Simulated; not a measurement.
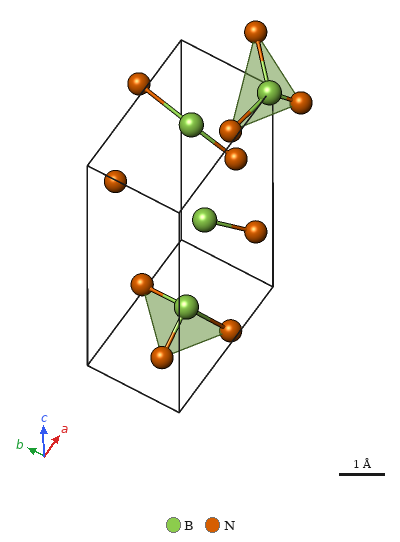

*The structure (polyhedral view of the cell of the calculation, set on other vectors, seen slightly off an axis; polyhedra are completed across the faces of the cell).*

Run report: BN, single-point calculation

BN (P1, 8 atoms in the cell), computed with DFT PBE+D3(BJ), scalar-relativistic, plane waves, PAW, no spin polarisation.

The structure derives from a Materials Project entry. It belongs to a series of runs on one base structure; here: all atoms moved at random (sigma 0.3 A a component), cell strained at random (sigma 0.01). Figures and captions count atoms from 1; the log counts them from 0 in places.

## The input
```yaml
crystal:
  lattice:
    - [0.0692168763, -0.0163472748, 4.4113442127]
    - [2.5204826948, 3.2607027321, 2.233102237]
    - [-2.4533685929, 3.2622817481, 2.1530710842]
  atoms:
    - { symbol: B, position: [0.5789884952, 0.6683298746, 0.1742694553] }
    - { symbol: B, position: [0.5741826993, 0.219801466, 0.6793378247] }
    - { symbol: B, position: [0.1152856413, 0.5446341063, 0.3963953045] }
    - { symbol: B, position: [-0.0399446193, 1.0228208266, 0.0212790052] }
    - { symbol: "N", position: [0.2353457011, 0.7976212786, 0.2210565872] }
    - { symbol: "N", position: [0.0221758107, 0.2030653015, 0.9247849877] }
    - { symbol: "N", position: [0.5562225007, 0.528939918, 0.4901848267] }
    - { symbol: "N", position: [0.6245437308, 0.0147872284, 0.0926920087] }
basis:
  ecutwfc: 420
kpoints:
  mp_grid: { grid: [6, 6, 6] }
hamiltonian:
  xc: pbe
  dispersion: d3bj
scf:
  occupations: { method: gaussian, width: 0.05 }
output:
  forces: true
  stress: true
  eigenvalues: true
  write_density: true
  write_potential: true
  elf: true
  volumetric_format: npy
```

Command:
```bash
dft run input.yaml --threads 1 --pin off --max-ram 2560MiB --backend cpu --events-out ev --progress --plain --runs-dir out
```

## The program's output
```
Engine: dft, x86_64-unknown-linux-gnu
Pseudopotentials: kind: paw
Pseudopotential: B, paw, valence charge 3, recommended cutoff 420 eV (normal), B.paw
Pseudopotential: N, paw, valence charge 5, recommended cutoff 420 eV (normal), N.paw
Functional definition: PBE
  parameter kappa = 0.804
  parameter beta = 0.06672455060314922
  exchange = pbe_x(kappa = kappa, mu = beta*pi^2/3)
  correlation = pbe_c(beta = beta)
Crystal: 8 atoms, lattice volume = 71.722 Å³
Basis set: ecut = 420 eV, 1395 PW (Γ), exchange–correlation on 60×64×64 points (8 copies of the dense FFT grid, shifted against one another)
Bands: 24, of which v1, the nominal top of the filled ones, is band 16 counted from 1 (15 counted from 0)
Symmetry: 1 space group operations
Space group: P1 (ITA 1), of the structure as read, at distance tolerance 4.2e-5 Å
k-points: 112 of 216 (time reversal used)
Non-local potential: B, projectors of the file, l = 0: 2, l = 1: 2, l = 2: 1
Non-local potential: N, projectors of the file, l = 0: 2, l = 1: 2, l = 2: 1
PAW form: soft (Blöchl's): semilocal exchange-correlation on the pseudo side does not see the compensation charge
PAW one-centre angular grid: B, 110 points (default); XC on 64 Gauss nodes
PAW one-centre angular grid: N, 110 points (default); XC on 64 Gauss nodes
Initial density: superposition of atomic densities (neutral atoms: chi_scale 0, normalization atom), corrected by the library's trained network
Initial wavefunctions: pseudopotential atomic-orbital guess
Functional: x = pbe(κ = 0.804, μ = 0.2195149727645171), c = pbe(β = 0.06672455060314922)
SCF iter   1: F=—  HF=-2136.647485 eV  |F-HF|=—  |Δ(HF+E_count)|=         —  Δρ=3.38e-2  dr2=5.39e-1  ethr=1.77e-3  ⟨swp⟩=6.0  Hψ=14228  notcnv=0  defer=78
preconditioner: auto → Kerker (q_TF=auto, 2.385 Å⁻¹)  [metal: Δε(μ)=0.005 eV  Ē_g=12.734 eV  σ=0.050 eV  W_gap=0.05  n_scr=14 (ndim 8)  ℏωp=24.8 eV  f_vac=0.007  D(μ)=2.43/eV (n_scr^D=14)]
SCF iter   2: F=—  HF=-2136.549744 eV  |F-HF|=—  |Δ(HF+E_count)|=   9.77e-2  Δρ=1.59e-2  dr2=1.29e-1  ethr=1.68e-3  ⟨swp⟩=1.8  Hψ=3709  notcnv=0  defer=223
SCF iter   3: F=—  HF=-2136.525382 eV  |F-HF|=—  |Δ(HF+E_count)|=   2.44e-2  Δρ=2.59e-3  dr2=6.79e-3  ethr=4.02e-4  ⟨swp⟩=3.0  Hψ=4704  notcnv=0  defer=268
SCF iter   4: F=—  HF=-2136.525059 eV  |F-HF|=—  |Δ(HF+E_count)|=   3.23e-4  Δρ=8.63e-4  dr2=7.70e-4  ethr=2.12e-5  ⟨swp⟩=2.0  Hψ=3959  notcnv=0  defer=268
SCF iter   5: F=—  HF=-2136.525154 eV  |F-HF|=—  |Δ(HF+E_count)|=   9.53e-5  Δρ=2.57e-4  dr2=6.16e-5  ethr=2.41e-6  ⟨swp⟩=2.4  Hψ=3968  notcnv=0  defer=268
SCF iter   6: F=—  HF=-2136.525194 eV  |F-HF|=—  |Δ(HF+E_count)|=   3.97e-5  Δρ=6.93e-5  dr2=5.50e-6  ethr=1.93e-7  ⟨swp⟩=2.2  Hψ=3692  notcnv=0  defer=268
SCF iter   7: F=—  HF=-2136.525199 eV  |F-HF|=—  |Δ(HF+E_count)|=   4.53e-6  Δρ=2.25e-5  dr2=5.99e-7  ethr=1.72e-8  ⟨swp⟩=2.1  Hψ=3620  notcnv=0  defer=268
SCF iter   8: F=-2136.525199 eV  HF=-2136.525199 eV  |F-HF|=2.07e-8  |Δ(HF+E_count)|=   5.16e-7  Δρ=6.17e-6  dr2=4.21e-8  ethr=3.13e-10  ⟨swp⟩=14.9  Hψ=20053  notcnv=0
WARN: dispersion: an atom stands within reach of a switch of its C6 between two reference coordination numbers of its element: through that C6 alone, e_disp changes by 0.025 eV or more while the distances to its neighbours run over a stretch of 0.05 Å that contains this geometry (sites counted from 0 in the run's list of atoms or, in a supercell that it derives, in that cell's: here a list of 8) — site 1 (B): coordination number 2.377 (about 2.17 to 2.58 with every neighbour 0.05 Å farther or nearer), switch near 2.428 between the references 1.944 (weight 0.60) and 2.913 (weight 0.40), e_disp changing by some 0.04 eV; site 2 (B): coordination number 2.341 (about 2.02 to 2.66 with every neighbour 0.05 Å farther or nearer), switch near 2.428 between the references 1.944 (weight 0.66) and 2.913 (weight 0.34), e_disp changing by some 0.05 eV; some 0.08 eV in sum. This is how the published method behaves, and the energy and the forces stay consistent. Where you compare this geometry's total energy with another's, compare their components.e_disp too, and, where the geometries are yours to choose, keep both on one side of the switch, which a site's coordination number tells: a relaxation that ends in reach of it can search the other side under relax.adjacent_minimum: search, except where no move that the cell, the constraints and the symmetry allow carries the atom there
SCF 1 converged in 8 iterations: F = -2136.525199 eV  dr2 = 4.21e-8
  greatest PAW one-centre occupation: 0.852 electrons in one spin orbital (limit 2), on the N atom at site 5 (counted from 0), in its partial waves of l = 0
```

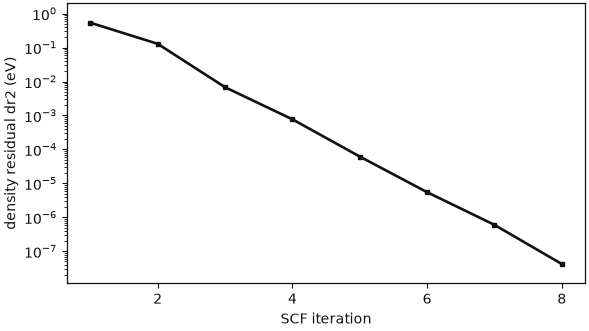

*Convergence of the self-consistent field: density residual dr2 against the SCF iteration.*

The residual falls at every step.

```
SCF converged after 8 iterations
Free energy (F): -2136.525199 eV
Harris-Foulkes:  -2136.525199 eV  (|F-HF|=2.07e-8)
Internal energy: -2136.522275 eV  (E = F + TS)
E sigma→0 (E₀):  -2136.523737 eV
Entropy (-TS):   -0.002924 eV (-0.366 meV/atom)
Fermi energy:    6.399957 eV
--- Per-component energies (eV) ---
  E_band       = -68.425361
  E_kinetic    = 751.466155
  E_local      = -1492.761141  (includes V_loc(G=0)·N_el)
  E_nonlocal   = 260.706527
  E_hartree    = 483.809202
  E_xc         = -369.602179
  E_vxc        = -458.128715  (∫ρ·V_xc dr)
  E_paw        = -832.565933  (= ΣΔE_a)
  E_vpaw       = -97.324901  (= ΣTr[D̂ρ^β])
  E_aug_tail   = 0.000396  (compensation charges beyond the density's cutoff)
  E_ewald      = -936.295455
  E_disp       = -1.279846  (pairwise vdW)
  E_smearing   = -0.002924  (= −TS)
  E_closure    = 0.000000  (closes the sum)
  Σ components = -2136.525199   (vs F -2136.525199, Δ=0.00e0)
--- Forces (eV/Å), atoms counted from 1 ---
  atom   1  B      6.72872551    -0.55146713     7.62222731
  atom   2  B     -5.22662924     3.66710994    -0.15565797
  atom   3  B     -4.73412426     0.46483208    -3.91045107
  atom   4  B    -74.09523518   -28.04880970   -48.95419123
  atom   5  N     -0.29913323     0.36969170   -11.21824576
  atom   6  N     83.05364391    29.39422247    54.70867002
  atom   7  N     -7.71964286    -0.48036031     6.20288184
  atom   8  N      2.29251670    -4.81512559    -4.29527253
  max |Σ_I F_I| component: 1.21e-4 eV/Å
--- Stress (GPa, compression-positive) ---
      172.568871      49.818858      75.149006
       49.818841       3.082025      25.853033
       75.148990      25.853057     120.767055
  P = ⅓ Tr σ = 98.8060 GPa (988.060 kbar)
--- Band table (eV; the first three rows and the last of 112) ---
  k-point 0: bands = ["-14.5553", "-11.0108", "-10.2305", "-8.9684", "-4.4202", "-3.2916", "-2.7860", "-0.3596", "-0.0449", "0.7676", "1.5331", "2.2457", "2.9671", "3.5362", "3.9302", "6.1404", "7.0843", "7.5125", "9.1603", "9.4512", "10.9424", "11.2890", "14.1826", "14.5924"]
  k-point 1: bands = ["-14.5127", "-11.1979", "-10.0835", "-8.9770", "-4.5067", "-3.4198", "-2.5589", "-0.6559", "0.0910", "0.8841", "1.5742", "2.3453", "2.8038", "3.6482", "3.9748", "6.1778", "6.8341", "7.6505", "9.2377", "9.7041", "11.0422", "11.5139", "14.0296", "14.4447"]
  k-point 2: bands = ["-14.4214", "-11.4866", "-9.8750", "-9.0027", "-4.6438", "-3.6122", "-2.1490", "-0.9624", "-0.0357", "1.2250", "1.4741", "2.6001", "2.9703", "3.4613", "4.0970", "5.7844", "6.7341", "8.1321", "9.4944", "10.0544", "11.3388", "11.8905", "13.4217", "14.2060"]
  k-point 111: bands = ["-14.2286", "-11.6257", "-9.8759", "-9.5256", "-4.8599", "-2.5841", "-1.6770", "-0.8127", "-0.2085", "0.9107", "1.0045", "2.8299", "3.0669", "3.4831", "3.8488", "5.9298", "7.2212", "8.3509", "9.1493", "9.3573", "11.4748", "11.9571", "13.2424", "14.3163"]
```

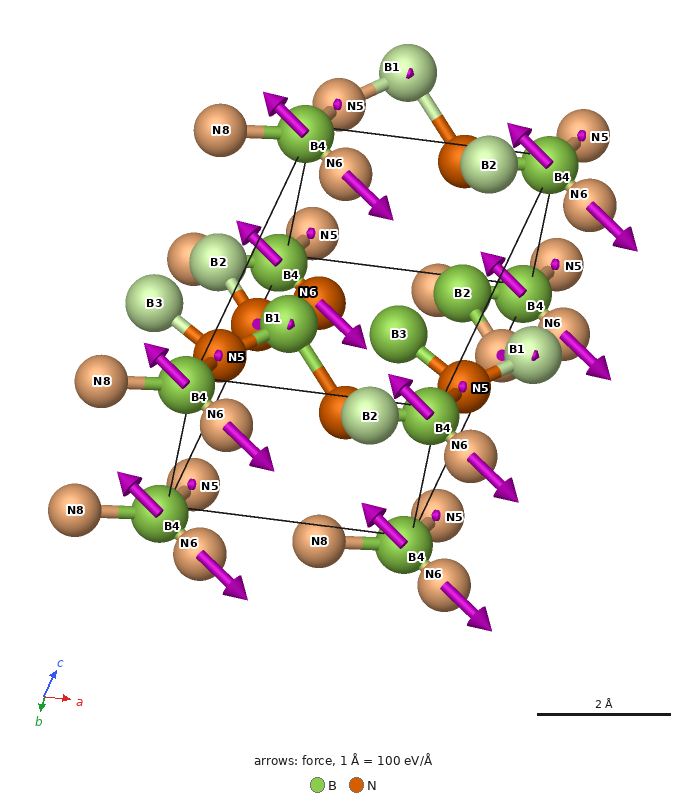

*Forces on the atoms as pink arrows (ball-and-stick view of the cell of the calculation, set on other vectors, seen at an oblique angle; neighbours outside the cell are drawn fainter; atoms are numbered from 1 in the order of the input); the smallest are left out.*

The largest act on N6 (103.71 eV/Å); B4 (93.13 eV/Å). The geometry is not a stationary point of this energy.

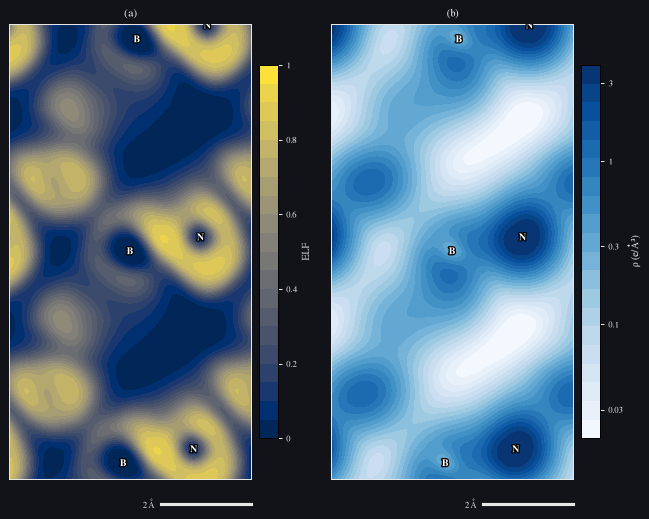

*(a) electron localisation function; (b) valence electron density on the (111) plane of the conventional cell.*

Atoms in the plane: B and N. Away from the nuclei the density in this plane falls to 0.02 e/Å³ at its lowest. The fields are those of the smooth PAW valence density.

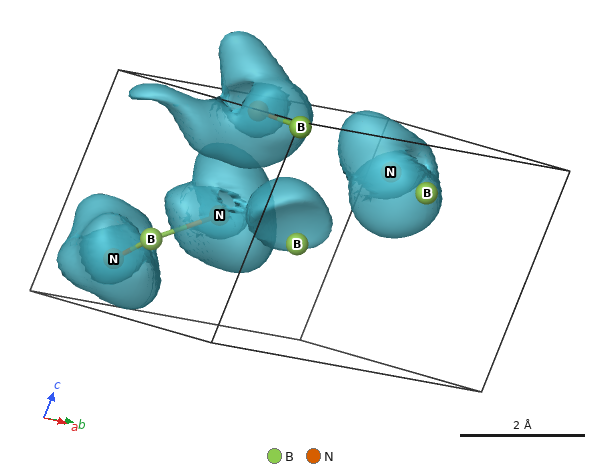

*Isosurface of the electron localisation function at 0.7 (cyan), seen at an oblique angle. Core shells and regions of very low density are left out. Sticks mark near contacts. The outline is the cell set on symmetry axes.*

## Key numbers

```csv
quantity,value
outcome,converged
space group (tolerance 0.01 Å),P1 (1)
electrons treated,32
free energy,−2136.5252 eV
Fermi energy,6.400 eV
gap on the k-point mesh,none (metallic)
pressure,98.81 GPa
largest force (length of the vector),103.706 eV/Å
hardware,"1 thread of Intel Xeon @ 2.50GHz (Skylake/Cascade Lake), 32 GiB of memory available, shared host"
wall time,25 s
peak memory,0.48 GiB
```
